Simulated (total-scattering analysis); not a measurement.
# Heat capacity and thermal expansion of the spinel solid solution Mn(Al₀.₆₆,Cr₀.₃₄)₂O₄

448 atoms of the spinel solid solution Mn(Al₀.₆₆,Cr₀.₃₄)₂O₄ were heated step by step at zero pressure. The method: classical molecular dynamics, Morse and Coulomb pair potential with partial charges (Pedone, Malavasi, Menziani, Cormack and Segre, J. Phys. Chem. B 110, 11780 (2006)). Each point is an average over 5.2 ps; the energy holds the mean potential energy and 3/2 kT of motion.

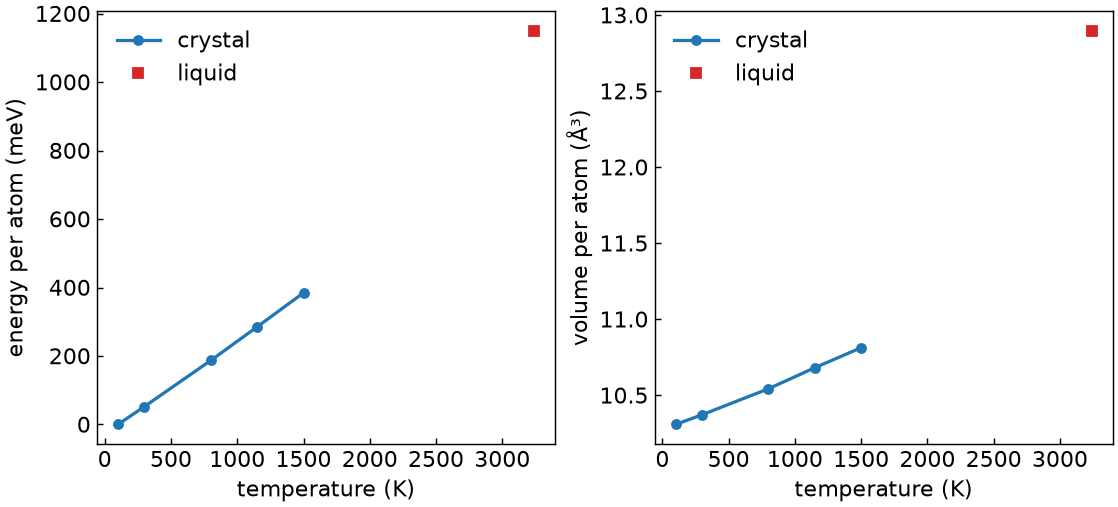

In the crystal the energy rises in a nearly straight line. Up to 800 K its slope is 3.10 k per atom (k is Boltzmann's constant). Classical mechanics gives 3 k for atoms on harmonic springs, half in motion and half in the springs: the rule of Dulong and Petit. Quantum effects, which this run leaves out, would lower it at low temperature. The volume per atom grows with it. A straight line up to 800 K means a linear expansion coefficient of 11 × 10⁻⁶ per K (a third of the relative slope of the volume). That is this potential's value, not a measured one. The crystal still holds at 1500 K, and the run at 3240 K is liquid. A periodic crystal has no surface where melting could begin and overheats, so these runs only say that the potential's melting point lies below 3240 K.

| T (K) | state | energy from the first point (meV/atom) | volume (Å³/atom) |
| --- | --- | --- | --- |
| 100 | crystal | 0.0 | 10.308 |
| 300 | crystal | 52.5 | 10.372 |
| 800 | crystal | 186.9 | 10.543 |
| 1150 | crystal | 285.1 | 10.681 |
| 1500 | crystal | 384.5 | 10.813 |
| 3240 | liquid | 1150.5 | 12.898 |

Unless a measurement is named, the values are calculated.

Run time: 2.1 min on 1 thread of AMD EPYC 9R14 (Zen 4), shared host (LAMMPS, dynamics of 58015 steps in all, Mn16Al21Cr11O64, 448 atoms).
